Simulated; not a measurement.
**ZnCl2 (model structure): convergence and level of theory in optics**

Aim: to see which settings the spectrum of ZnCl2 (model structure) depends on, and what each costs. The cell was made here by substitution or stacking, whether or not such a phase is known.

Main program and level: unnamed code; DFT, PBE, plane-wave PAW, default files, scalar-relativistic, independent-particle optical response without local fields.

## (1) The structure

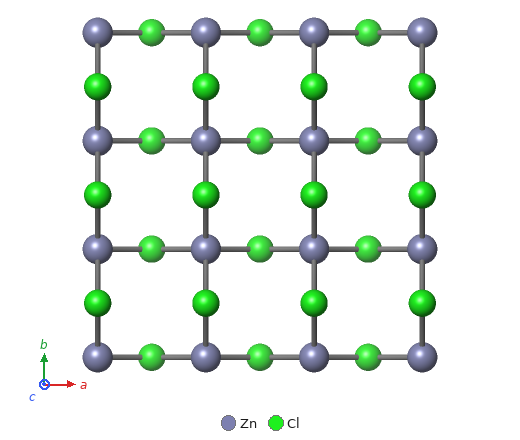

Start, viewed from above; zinc blue, chlorine green. 3×3×1 cells are drawn. Some periodic images of atoms are drawn too.

The cell holds 3 atoms: 1 Zn and 2 Cl. Its edges and angles: a = 3.845 Å, b = 3.845 Å, c = 29.223 Å, α = 90.0°, β = 90.0°, γ = 90.0°. All Cd replaced by Zn in a single layer of CdCl2. Vacuum lies along c. The height across the vacuum is the one that the program set for its solve, not the one typed.

## (2) Relaxation

Spectra hang on bond lengths, so the cell is first brought to its minimum.

This step: DFT, PBE, plane-wave PAW, default files, scalar-relativistic, relaxation.

Input file input.yaml:

```yaml
crystal:
  lattice:
    - [3.84510414, 0.0, 0.0]
    - [0.0, 3.84510414, 0.0]
    - [0.0, 0.0, 18.87485745]
  atoms:
    - { symbol: Zn, position: [0.0, 0.0, 0.5] }
    - { symbol: Cl, position: [0.5, 0.0, 0.42817726] }
    - { symbol: Cl, position: [0.0, 0.5, 0.57182274] }
  periodic: [true, true, false]
kpoints:
  mp_grid: { grid: [7, 7, 1] }
scf:
  occupations: { method: fermi_dirac, width: 0.05 }
hamiltonian:
  xc: pbe
  pseudopotentials: { kind: paw }
output:
  forces: true
  stress: true
relax:
  f_tol: 0.02
  max_steps: 50
  cell: {}
```

Started as:

```console
$ dft run input.yaml --threads 4 --pin off --max-ram 8192MiB --backend cpu --events-out ev --progress --plain --runs-dir out
```

Numbers of over 12 decimals in the logs are rounded to 6 here.

What it wrote:

```text
[...]
--- Relaxed structure (4 steps of the walk, 4 accepted, 1 SCFs on fresh bases) ---
  F+E_penalty+E_count = -5481.47840663 eV   max|allowed force component| = 1.542e-2 eV/Å   (the final SCF, on the basis selected at the relaxed cell)
  cell:  # Å, volume = 406.8190 Å³
    - [3.731138, 0, 0]
    - [0, 3.731138, 0]
    - [0, 0, 29.222576]
  atoms:
    - { symbol: Zn, position: [0, 0, 0.322950] }
    - { symbol: Cl, position: [0.5, 0, 0.276635] }
    - { symbol: Cl, position: [0, 0.5, 0.369265] }
[key lines of the parts left out:]
SCF converged after 7 iterations
Free energy (F): -5481.478407 eV
Fermi energy:    -5.626171 eV
P = ½ c Tr σ = -0.0145 N/m
```

Wall time 5.1 s (4 threads of Intel Xeon 6975P-C (Granite Rapids), shared host); peak memory 0.66 GiB.

With the open boundary the program solves in a cell lengthened to 29.2 Å along the normal; volumes below are of that cell.

Step by step:

```csv
step,energy less that of the first step (eV),largest force component (eV/Å),volume (Å³)
1,0.0000,0.3199,432.05
2,-0.0249,0.1203,425.43
3,-0.0374,0.0764,413.29
4,-0.0405,0.0151,406.82
5*,-0.0395,0.0154,406.82
```

Relaxation steps marked * repeat the geometry before them on a plane-wave basis chosen anew for their cell, so energy and pressure can jump there.

Forces are held to the 8 operations that the run works with; a distortion that breaks them can't arise in this run.

```csv
cell as run,before,after,change
a (Å),3.845,3.731,-3.0 %
b (Å),3.845,3.731,-3.0 %
```

Final coordinates:

```
Zn Cl
1.0
     3.73114    0.00000    0.00000
     0.00000    3.73114    0.00000
     0.00000    0.00000   29.22258
Zn Cl
1 2
Direct
  0.00000 0.00000 0.32295
  0.50000 0.00000 0.27664
  0.00000 0.50000 0.36926
```

The relaxation ends with a largest force component of 0.015 eV/Å.

## (3) Spectrum

The spectrum is a sum over vertical transitions between filled and empty bands at the fixed density, so many empty bands are needed.

This step: DFT, PBE, plane-wave PAW, default files, scalar-relativistic, independent-particle optical response without local fields.

Input file input.yaml:

```yaml
crystal:
  lattice:
    - [3.7311383415, 0.0, 0.0]
    - [0.0, 3.7311383415, 0.0]
    - [0.0, 0.0, 17.71]
  atoms:
    - { symbol: Zn, position: [0.0, 0.0, 0.5] }
    - { symbol: Cl, position: [0.5, 0.0, 0.4235775731] }
    - { symbol: Cl, position: [0.0, 0.5, 0.5764224269] }
kpoints:
  mp_grid: { grid: [7, 7, 1] }
scf:
  occupations: { method: fixed }
hamiltonian:
  xc: pbe
  pseudopotentials: { kind: paw }
output:
  optics:
    e_range: [0, 20]
    de: 0.05
    sigma: 0.15
    nscf_kmesh: { grid: [14, 14, 1] }
    bands: { spectra_wanted_up_to: 20 }
```

What it wrote:

```text
[...]
Crystal: 3 atoms, lattice volume = 246.548 Å³
Basis set: ecut = 420 eV, 4819 PW (Γ)
Bands: 17, of which v1, the nominal top of the filled ones, is band 13 counted from 1 (12 counted from 0)
[...]
k-points: 10 of 49
[...]
SCF 1 converged in 9 iterations: F = -5481.478434 eV  dr2 = 4.96e-12
[...]
SCF converged after 9 iterations
Free energy (F): -5481.478434 eV
[...]
Fermi energy:    -4.997071 eV
[...]
(head of the table of spectra)
# eps_inf(xx yy zz) = 1.750527 1.750527 1.712971
# eps_inf_bands = all
# eps_inf_summed_bands(xx yy zz) = 1.736366 1.736366 1.698967
# eps_inf_completed(xx yy zz) = 1.750527 1.750527 1.712971
# k_sum = mesh_cells
# eps2_relative_error = 0.0004
# eps_inf_relative_error = 0.0044
# f_sum_n_eff(xx yy zz) = 14.397788 14.397788 14.440028 of n_electrons = 26.000000
# f_sum_n_eff_momentum_only(xx yy zz) = 18.326901 18.326901 18.412087
# n_bands = 78
# n_bands_set_by = photon_energy
# valid_up_to_ev = 26.517002
# evaluated_top_ev = 44.200000
# all_electron_strengths = true
# band_completion = completed
# lanczos_steps = 6
# wanted_up_to_ev = 20.000000
# change_inside_cells = 0.0002 (estimated)
```

It took 15 s on 4 threads; peak memory 1.1 GiB.

Read-outs, printed or worked out from the files:

```
static polarisability along x                         : 1.058 Å
onset (0.5 % absorbance, or the direct gap if higher) : 4.251 eV
strongest absorbance peak                             : 10.66 eV
peak absorbance                                       : 15.58 %
least direct gap on the mesh                          : 4.251 eV
bands summed                                          : 78
spectra valid up to                                   : 26.52 eV
program's estimate of the k-sum error in Im epsilon   : 0.04 %
electrons in the f-sum                                : 14.40
```

The absorbance of the free sheet, E ∥ x or y has structure finer than the step of the table below, so its rows give means over 1 eV, whole bins alone (the curve runs from 0 to 20 eV). Peaks (eV: height): 6.1: 8.44, 8.5: 11.9, 9.6: 11.6, 10.7: 15.6, 13.2: 8.41.

Absorbance of the free sheet, E ∥ x or y against photon energy; means over each step:

```csv
photon energy (eV),"absorbance of the free sheet, E ∥ x or y (%)"
3,0
4,0.350
5,1.50
6,4.84
7,3.72
8,8.61
9,8.82
10,10.4
11,12.9
12,6.94
13,7.65
14,5.32
15,4.17
16,3.84
17,3.83
18,3.75
19,3.18
```

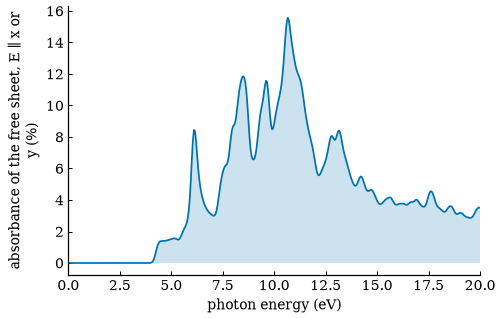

Absorbance of the free sheet, E ∥ x or y against photon energy.

## (4) Spin-orbit coupling

Spin-orbit coupling splits p, d and f bands, most on heavy atoms, and doubles the states to solve for.

This step: DFT, PBE, plane-wave PAW, default files, with spin-orbit coupling, independent-particle optical response without local fields.

input.yaml, as its differences from that of step 3:

```diff
@@ -15,3 +15,6 @@
   xc: pbe
-  pseudopotentials: { kind: paw }
+  pseudopotentials: { kind: paw_fr }
+magnetization:
+  noncollinear: true
+  spin_orbit: true
 output:
```

What it wrote:

```text
[...]
Crystal: 3 atoms, lattice volume = 246.548 Å³
Basis set: ecut = 420 eV, 4819 PW (Γ)
Bands: 34, of which v1, the nominal top of the filled ones, is band 26 counted from 1 (25 counted from 0)
[...]
k-points: 10 of 49
[...]
SCF 1 converged in 10 iterations: F = -5481.564394 eV  dr2 = 5.01e-12
[...]
SCF converged after 10 iterations
Magnetization: |M| = 0.0000 μB,  M = (+0.0000, +0.0000, +0.0000) μB
[...]
Free energy (F): -5481.564394 eV
[...]
Fermi energy:    -4.967059 eV
[...]
(head of the table of spectra)
# eps_inf(xx yy zz) = 1.750705 1.750705 1.713062
# eps_inf_bands = all
# eps_inf_summed_bands(xx yy zz) = 1.736429 1.736429 1.698945
# eps_inf_completed(xx yy zz) = 1.750705 1.750705 1.713062
# k_sum = mesh_cells
# eps2_relative_error = 0.0004
# eps_inf_relative_error = 0.0045
# f_sum_n_eff(xx yy zz) = 14.377341 14.377341 14.418634 of n_electrons = 26.000000
# f_sum_n_eff_momentum_only(xx yy zz) = 18.299317 18.299317 18.377957
# n_bands = 154
# n_bands_set_by = photon_energy
# valid_up_to_ev = 26.107770
# evaluated_top_ev = 43.800000
# all_electron_strengths = true
# band_completion = completed
# lanczos_steps = 6
# wanted_up_to_ev = 20.000000
# change_inside_cells = 0.0002 (estimated)
```

Run time: 1.7 min. Hardware: 4 threads; peak memory 2.4 GiB.

Numbers from this step:

| Item | Value |
| --- | --- |
| onset (0.5 % absorbance, or the direct gap if higher) | 4.220 eV |
| strongest absorbance peak | 10.67 eV |
| peak absorbance | 15.53 % |
| least direct gap on the mesh | 4.220 eV |
| bands summed | 154 |
| spectra valid up to | 26.11 eV |
| electrons in the f-sum | 14.38 |

The absorbance of the free sheet has structure finer than the step of the table below, so its rows give means over 1 eV, whole bins alone (the curve runs from 0 to 20 eV). Peaks (eV: height): base run 6.1: 8.44, 8.5: 11.9, 9.6: 11.6, 10.7: 15.6, 13.2: 8.41; spin-orbit coupling 6.1: 8.37, 8.5: 11.8, 9.6: 11.5, 10.7: 15.5, 13.2: 8.41.

The runs together. The absorbance of the free sheet by photon energy; means over each step:

```csv
photon energy (eV),base run (%),spin-orbit coupling (%)
3,0,0
4,0.350,0.355
5,1.50,1.50
6,4.84,4.84
7,3.72,3.72
8,8.61,8.62
9,8.82,8.83
10,10.4,10.4
11,12.9,12.9
12,6.94,6.97
13,7.65,7.64
14,5.32,5.31
15,4.17,4.18
16,3.84,3.84
17,3.83,3.83
18,3.75,3.75
19,3.18,3.19
```

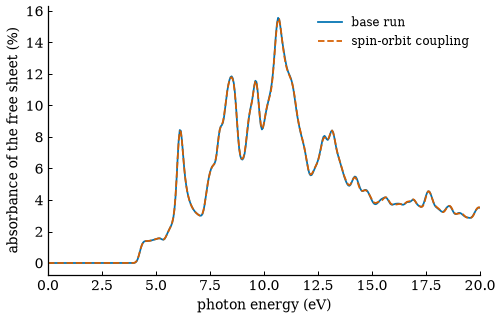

Absorbance of the free sheet against photon energy.

The static polarisability stays at 1.06 Å, the least direct gap goes from 4.25 to 4.22 eV, the onset goes from 4.25 to 4.22 eV and the strongest peak stays at 10.7 eV, at 6.7 times the base run's time.

## (5) Line width, 0.2 eV

Only the lines' width or shape changes, not the transitions.

This step: DFT, PBE, plane-wave PAW, default files, scalar-relativistic, independent-particle optical response without local fields.

input.yaml, as its differences from that of step 4:

```diff
@@ -15,6 +15,3 @@
   xc: pbe
-  pseudopotentials: { kind: paw_fr }
-magnetization:
-  noncollinear: true
-  spin_orbit: true
+  pseudopotentials: { kind: paw }
 output:
@@ -23,3 +20,3 @@
     de: 0.05
-    sigma: 0.15
+    sigma: 0.2
     nscf_kmesh: { grid: [14, 14, 1] }
```

What it wrote:

```text
[...]
Crystal: 3 atoms, lattice volume = 246.548 Å³
Basis set: ecut = 420 eV, 4819 PW (Γ)
Bands: 17, of which v1, the nominal top of the filled ones, is band 13 counted from 1 (12 counted from 0)
[...]
k-points: 10 of 49
[...]
SCF 1 converged in 9 iterations: F = -5481.478434 eV  dr2 = 4.96e-12
[...]
SCF converged after 9 iterations
Free energy (F): -5481.478434 eV
[...]
Fermi energy:    -4.997071 eV
[...]
(head of the table of spectra)
# eps_inf(xx yy zz) = 1.750629 1.750629 1.713058
# eps_inf_bands = all
# eps_inf_summed_bands(xx yy zz) = 1.736468 1.736468 1.699055
# eps_inf_completed(xx yy zz) = 1.750629 1.750629 1.713058
# k_sum = mesh_cells
# eps2_relative_error = 0.0076
# eps_inf_relative_error = 0.0044
# f_sum_n_eff(xx yy zz) = 14.397741 14.397741 14.440521 of n_electrons = 26.000000
# f_sum_n_eff_momentum_only(xx yy zz) = 18.326771 18.326771 18.411568
# n_bands = 78
# n_bands_set_by = photon_energy
# valid_up_to_ev = 26.390629
# evaluated_top_ev = 44.750000
# all_electron_strengths = true
# band_completion = completed
# lanczos_steps = 6
# wanted_up_to_ev = 20.000000
# change_inside_cells = 0.0002 (estimated)
```

Wall time 15 s (4 threads); peak memory 1.1 GiB; 56 s of CPU time.

Numbers from this step:

* onset (0.5 % absorbance, or the direct gap if higher): 4.251 eV
* strongest absorbance peak: 10.68 eV
* peak absorbance: 15.02 %
* least direct gap on the mesh: 4.251 eV
* bands summed: 78
* spectra valid up to: 26.39 eV
* program's estimate of the k-sum error in Im epsilon: 0.76 %
* electrons in the f-sum: 14.40

The absorbance of the free sheet has structure finer than the step of the table below, so its rows give means over 1 eV, whole bins alone (the curve runs from 0 to 20 eV). Peaks (eV: height): base run 6.1: 8.44, 8.5: 11.9, 9.6: 11.6, 10.7: 15.6, 13.2: 8.41; line width, 0.2 eV 6.2: 7.60, 8.5: 11.5, 9.6: 11.1, 10.7: 15.0, 13.1: 8.17.

The runs together. The absorbance of the free sheet by photon energy; means over each step:

```csv
photon energy (eV),base run (%),"line width, 0.2 eV (%)"
3,0,0
4,0.350,0.355
5,1.50,1.50
6,4.84,4.81
7,3.72,3.77
8,8.61,8.58
9,8.82,8.87
10,10.4,10.5
11,12.9,12.8
12,6.94,7.01
13,7.65,7.60
14,5.32,5.33
15,4.17,4.19
16,3.84,3.84
17,3.83,3.84
18,3.75,3.74
19,3.18,3.17
```

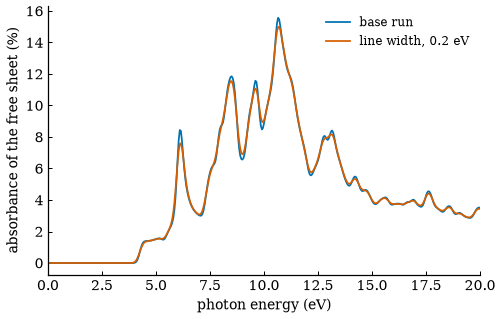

Absorbance of the free sheet, plotted against photon energy.

The static polarisability stays at 1.06 Å, the least direct gap stays at 4.25 eV, the onset stays at 4.25 eV and the strongest peak stays at 10.7 eV, at about the same cost.

## (6) Another setting tried

In this try the input is made faulty on purpose, to show what that does.

input.yaml, as its differences from that of step 5:

```diff
@@ -13,2 +13,3 @@
   occupations: { method: fixed }
+  max_iter: 60
 hamiltonian:
@@ -18,5 +19,5 @@
   optics:
-    e_range: [0, 20]
+    e_range: [-5, 10]
     de: 0.05
-    sigma: 0.2
+    sigma: 0.15
     nscf_kmesh: { grid: [14, 14, 1] }
```

What it wrote:

```text
Error: invalid value for `output.optics.e_range`: [-5, 10] eV must have 0 ≤ e_min (photon energies)
```

Elapsed: 0.04 s, on 4 threads; peak memory 0.088 GiB.

The run ended with an error.

The program's message: “Error: invalid value for `output.optics.e_range`: [-5, 10] eV must have 0 ≤ e_min (photon energies)”

The change that led to it: output.optics.e_range = [-5, 10].

The base run's input doesn't have this fault.

## (7) Coarser mesh, 6×6×1

A change of the response mesh tests the sum over the zone.

input.yaml, the sections that differ from step 6:

```yaml
scf:
  occupations: { method: fixed }
output:
  optics:
    e_range: [0, 20]
    de: 0.05
    sigma: 0.15
    nscf_kmesh: { grid: [6, 6, 1] }
    bands: { spectra_wanted_up_to: 20 }
# crystal, kpoints, hamiltonian: as in step 6
```

What it wrote:

```text
[...]
Crystal: 3 atoms, lattice volume = 246.548 Å³
Basis set: ecut = 420 eV, 4819 PW (Γ)
Bands: 17, of which v1, the nominal top of the filled ones, is band 13 counted from 1 (12 counted from 0)
[...]
k-points: 10 of 49
[...]
SCF 1 converged in 9 iterations: F = -5481.478434 eV  dr2 = 4.96e-12
[...]
SCF converged after 9 iterations
Free energy (F): -5481.478434 eV
[...]
Fermi energy:    -4.997071 eV
[...]
(head of the table of spectra)
# eps_inf(xx yy zz) = 1.750478 1.750478 1.712923
# eps_inf_bands = all
# eps_inf_summed_bands(xx yy zz) = 1.736298 1.736298 1.698947
# eps_inf_completed(xx yy zz) = 1.750478 1.750478 1.712923
# k_sum = mesh_cells
# eps2_relative_error = 0.0006
# eps_inf_relative_error = 0.0046
# f_sum_n_eff(xx yy zz) = 14.398783 14.398783 14.441970 of n_electrons = 26.000000
# f_sum_n_eff_momentum_only(xx yy zz) = 18.328299 18.328299 18.414162
# n_bands = 78
# n_bands_set_by = photon_energy
# valid_up_to_ev = 26.609049
# evaluated_top_ev = 44.300000
# all_electron_strengths = true
# band_completion = completed
# lanczos_steps = 6
# wanted_up_to_ev = 20.000000
# change_inside_cells = 0.0004 (estimated)
```

Wall time 6 s (4 threads); peak memory 0.92 GiB; 22 s of CPU time.

Numbers from this step:

```
strongest absorbance peak                           : 10.66 eV
peak absorbance                                     : 15.58 %
spectra valid up to                                 : 26.61 eV
program's estimate of the k-sum error in Im epsilon : 0.06 %
```

The absorbance of the free sheet has structure finer than the step of the table below, so its rows give means over 1 eV, whole bins alone (the curve runs from 0 to 20 eV). Peaks (eV: height): base run 6.1: 8.44, 8.5: 11.9, 9.6: 11.6, 10.7: 15.6, 13.2: 8.41; coarser mesh, 6×6×1 6.1: 8.44, 8.5: 11.8, 9.6: 11.6, 10.7: 15.6, 13.2: 8.41.

The runs together. Table of absorbance of the free sheet by photon energy; means over each step:

```csv
photon energy (eV),base run (%),"coarser mesh, 6×6×1 (%)"
3,0,0
4,0.350,0.350
5,1.50,1.50
6,4.84,4.84
7,3.72,3.72
8,8.61,8.61
9,8.82,8.82
10,10.4,10.4
11,12.9,12.9
12,6.94,6.94
13,7.65,7.65
14,5.32,5.32
15,4.17,4.17
16,3.84,3.84
17,3.83,3.83
18,3.75,3.75
19,3.18,3.18
```

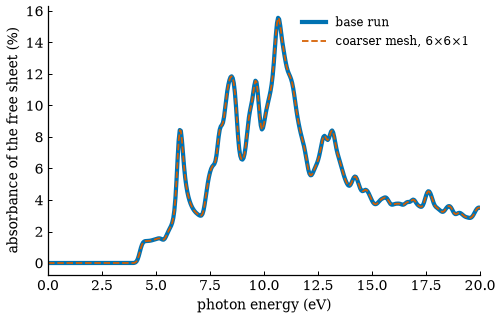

Absorbance of the free sheet, plotted against photon energy.

The static polarisability stays at 1.06 Å, the least direct gap stays at 4.25 eV, the onset stays at 4.25 eV and the strongest peak stays at 10.7 eV, in 39 % of the base run's time.

(Part 1 of 2 ends here.)

[Logs are printed without paths, hosts, clocks, repeated set-up lines and the standing remarks that a program may print on its own settings, such as how far it seeks lower states.]

[Hosts, paths, dates, database ids (printed as entryN), source tags and the programs' standing remarks are cut or masked in the printed files.]
